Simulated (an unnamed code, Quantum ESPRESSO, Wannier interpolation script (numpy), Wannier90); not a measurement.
# HRh in the unnamed code and in Quantum ESPRESSO with Wannier90, part 2 of 2

Aim: run one cell of HRh through two programs and see how far the Hall conductivities agree.

unnamed code, and Quantum ESPRESSO with Wannier90; PBE, plane waves, spinors with spin–orbit coupling; Wannier interpolation.

So far. Step 4 (Interpolation on dense meshes): On the meshes from coarse to fine the spin Hall component z:xy at 300 K reads 1661, 1658 and 1659 (hbar/e) S/cm. The last step changes it by under 1 %, so at the Fermi energy the sum has settled for this model. Step 5 (The state with spin–orbit coupling, Quantum ESPRESSO): The moments are lost.

## 9. Berry-phase sums

Level of this step: Wannier interpolation of PBE plane-wave DFT on spinors with spin-orbit coupling, PseudoDojo norm-conserving fully relativistic potentials; rigid bands, intrinsic parts; majority spin along the axis (Wannier interpolation script (numpy)).

The same sums are made on Wannier90's model.

A script takes Wannier90's subspace and gauge as they are, with no iterations of its own, and reads the exact spin matrices. Pairs of states closer than 0.02 eV are damped in the spin and orbital sums (the key broadening serves the optics alone). Meshes are rounded to multiples of the Wannier mesh, and the results are averaged over the point group, which imposes its zeros and equalities. Vectors are given as (σ_yz, σ_zx, σ_xy). The axis is that of the majority spin, which the programs print as a positive magnetization (up less down electrons); the magnetic moment of electrons points against their spin, so papers that count along it give the other sign.

berry.in reads:

```
seed = w
model = wannier90
reduce_mesh = true
fermi_energy = 19.98004
temperature = 300
threads = 2
electrons = 10
meshes = 42 42 42  90 90 90  138 138 138
outer_window = 8.96 62.85
frozen_window = 8.96 22.98
broadening = 0.05
```

Run with:

```sh
python berry.py berry.in
```

What it wrote:

```text
Wannier interpolation of Berry-phase quantities

 bands 42, functions 20, k-points 216 (6 6 6), neighbours 8
 states in the outer window: 38 to 40; frozen: 10 to 12
 subspace: Omega_I = 14.0072 A^2 [...]; least singular value of the projections 1.57e-01; [...]; share on the trial orbitals 0.9968
 total spread 24.0294 A^2
   n      centre (A)                     spread (A^2)
   1    2.0125    2.0125    2.0125     0.4964
   2    2.0125    2.0125    2.0125     0.4964
   3    0.0000    0.0000    0.0000     1.8558
   4    0.0000    0.0000    0.0000     1.8555
   5    0.0000    0.0000    0.0000     1.9561
   6    0.0000    0.0000    0.0000     1.9558
[...]
sums are averaged over 96 operations of the point group (48 with time reversal)
 Fermi level of the model for 10 electrons at 300 K: 19.9618 eV (-18 meV from the typed one)
 model ready after 8 s

 anomalous Hall conductivity at the Fermi level (S/cm)
   mesh            T = 0: yz          zx          xy    |  T: yz          zx          xy       seconds   points summed
   42   42   42          0.0         0.0         0.0  |         0.0         0.0         0.0      30.5     74088
   90   90   90          0.0         0.0         0.0  |         0.0         0.0         0.0      10.9     25920
  138  138  138          0.0         0.0         0.0  |         0.0         0.0         0.0      32.3     78624
 mesh 42 42 42: spin Hall z:xy x:yz y:zx    1667.8    1667.8    1667.8; orbital    2523.4    2523.4    2523.4; Nernst   0.000   0.000   0.000
 mesh 90 90 90: spin Hall z:xy x:yz y:zx    1662.6    1662.6    1662.6; orbital    2521.1    2521.1    2521.1; Nernst   0.000   0.000   0.000
 mesh 138 138 138: spin Hall z:xy x:yz y:zx    1664.0    1664.0    1664.0; orbital    2520.4    2520.4    2520.4; Nernst   0.000   0.000   0.000
 largest part removed by the averaging on the shifted mesh 42 42 42 (noise of model and mesh): ahc 28, shc 15, ohc 17

 at the Fermi level, T = 300 K: states below 10.000, density of states 2.520 /eV a cell
[...]
plasma energies xx yy zz (eV):    6.993    6.993    6.993
[...]
spin Hall conductivity ((hbar/e) S/cm); rows current, columns field
   x         0.0        0.0        0.0
             0.0        0.0     1664.0
             0.0    -1664.0        0.0
   y         0.0        0.0    -1664.0
             0.0        0.0        0.0
          1664.0        0.0        0.0
   z         0.0     1664.0        0.0
         -1664.0        0.0        0.0
             0.0        0.0        0.0
 orbital (atom-centred) Hall conductivity ((hbar/e) S/cm); rows current, columns field
   x         0.0        0.0        0.0
             0.0        0.0     2520.4
             0.0    -2520.4        0.0
   y         0.0        0.0    -2520.4
             0.0        0.0        0.0
          2520.4        0.0        0.0
   z         0.0     2520.4        0.0
         -2520.4        0.0        0.0
             0.0        0.0        0.0
[...]
done after 81 s
```

Elapsed: 82 s, on 2 threads of Arm Neoverse V2, shared host; peak memory 0.35 GiB.

The model follows the run's bands within 1.5 eV of the Fermi energy to 5.2 meV r.m.s. and 30 meV at worst, inside the 50 and 400 meV that were set as limits.

On the meshes from coarse to fine the spin Hall component z:xy at 300 K reads 1668, 1663 and 1664 (hbar/e) S/cm. The last step changes it by under 1 %, so at the Fermi energy the sum has settled for this model.

## 10. Side by side

Potentials: norm-conserving in the unnamed code, norm-conserving in Quantum ESPRESSO (the same PseudoDojo files). Cutoffs 960 and 1224.5 eV, self-consistent meshes 9×9×9 and 12×12×12, smearing 0.05 and 0.05 eV.

| quantity | unnamed code | Quantum ESPRESSO |
| --- | --- | --- |
| spin Hall conductivity ((hbar/e) S/cm) | 1659 | 1664 |
| miss along the path near the Fermi energy, r.m.s. (eV) | 0.006891 | 0.0052 |

The runs together, line z:xy. Table of spin Hall conductivity, z:xy by shift of the Fermi energy, zero at the neutral filling; values in (hbar/e) S/cm:

| shift of the Fermi energy (eV) | unnamed code | Quantum ESPRESSO |
| --- | --- | --- |
| -1.4 | -451 | -441 |
| -1.2 | -265 | -263 |
| -1.0 | -155 | -158 |
| -0.8 | -55.6 | -60.4 |
| -0.6 | 81.5 | 76.1 |
| -0.4 | 360 | 349 |
| -0.2 | 809 | 821 |
| 0.0 | 1659 | 1664 |
| 0.2 | 1374 | 1362 |
| 0.4 | 797 | 778 |
| 0.6 | 450 | 436 |
| 0.8 | 330 | 320 |
| 1.0 | 258 | 251 |
| 1.2 | 208 | 204 |
| 1.4 | 172 | 170 |

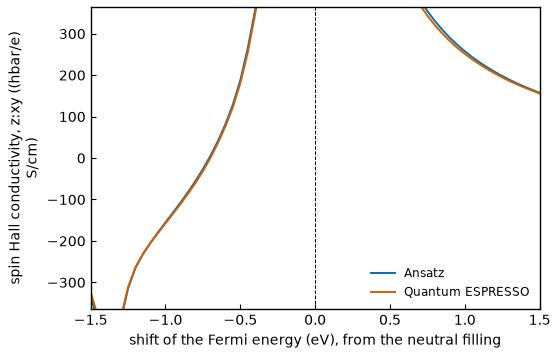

Spin Hall conductivity, z:xy, plotted against shift of the Fermi energy.

## 11. A check by hand

The volume an atom is 8.15 Å³, and its cube root, d = 2.01 Å, serves as a length scale. One conductance quantum over that length gives (e²/h)/d = 3.874×10⁻⁵ S / 2.01×10⁻⁸ cm = 1927 S/cm. The computed 1664 (ħ/e) × S/cm is 0.86 of that. For a sample with a resistivity of 50 μΩ cm (σ = 2×10⁴ S/cm, a value assumed for the example) the spin Hall angle, θ = (2e/ħ) σ_s/σ, would be 2 × 1664/20000 = 17 %; authors who leave out the factor 2 quote half of that.

## 12. Outcome

```json
{
  "spin Hall conductivity, the unnamed code": "1659 (hbar/e) S/cm",
  "spin Hall conductivity, Quantum ESPRESSO": "1664 (hbar/e) S/cm"
}
```

The spin Hall conductivities, 1659 and 1664, differ by 0.30 % of the larger. Over the scan the two curves (z:xy) lie furthest apart at a shift of 0.35 eV (921 against 901), which is 1.2 % of the larger curve's peak. Both models are summed by one script on like meshes, so this tests the states and the Wannier functions, not the sum. The spin operators differ too: projected for the unnamed code, exact for Quantum ESPRESSO. postw90, at 0 K, on coarse meshes and at the typed Fermi energy, gives a spin Hall component z:xy of 1963 on 24×24×24; sums at 0 K on such meshes scatter, so these are rough checks. The orbital Hall values in the logs, 2468 and 2520, use the same shells but different trial orbitals. Only the intrinsic part is computed; wherever there are carriers, scattering adds side-jump and skew parts of either sign. The typed moments were lost or fell under 0.15 μB, so the values are those of a state taken as non-magnetic. The cell comes from a database of computed structures and need not be a phase that has been made.

[Logs and program files are shortened in this print: banners, set-up blocks, solver, clock and traceback lines can be left out without a mark of their own.]

[Logs are printed without paths, hosts, clocks, repeated set-up lines and the standing remarks that a program may print on its own settings, such as how far it seeks lower states.]

[Hosts, paths, dates, database ids (printed as entryN), source tags and the programs' standing remarks are cut or masked in the printed files.]

[Where a cell is said to come from a database of computed structures, the database is the Materials Project.]

[Lattice constants of own cells that a recipe calls measured were typed without a cited source.]

[This study's Quantum ESPRESSO runs used version 7.5.]
